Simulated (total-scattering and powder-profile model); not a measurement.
# How small crystallites broaden the lines of AlBO₃

AlBO₃ in the trigonal space group R3̄c; a = 4.464 Å and c = 13.745 Å. The lines were simulated for X-rays of 0.4959 Å with everything equal but the crystallites: large ones, ones of 50 nm and 8 nm, and ones with a microstrain of 0.2 %. The left panel shows the shape that the simulation gives one line, without its neighbours; the right one shows the widths of all lines.

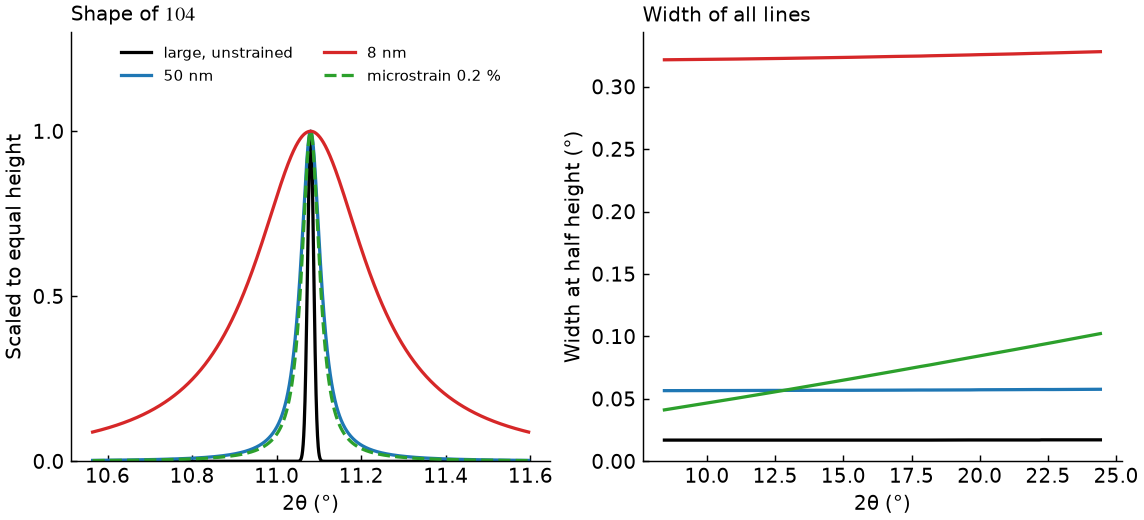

(104) at 11.1° is 0.017° wide for large, unstrained crystallites, which is the instrument's share, and 0.322° for crystallites of 8 nm. Scherrer's formula D = 0.9λ/(β cos θ), with the difference of 0.305° as β, gives 8.4 nm, close to the 8 nm put in. Microstrain, a spread of the lattice constants, broadens lines by 4ε tan θ and so acts most at high angles (0.041° to 0.102° wide over this range at 0.2 %), while the size broadens them by 1/cos θ, nearly evenly at low angles. That difference tells the two apart.
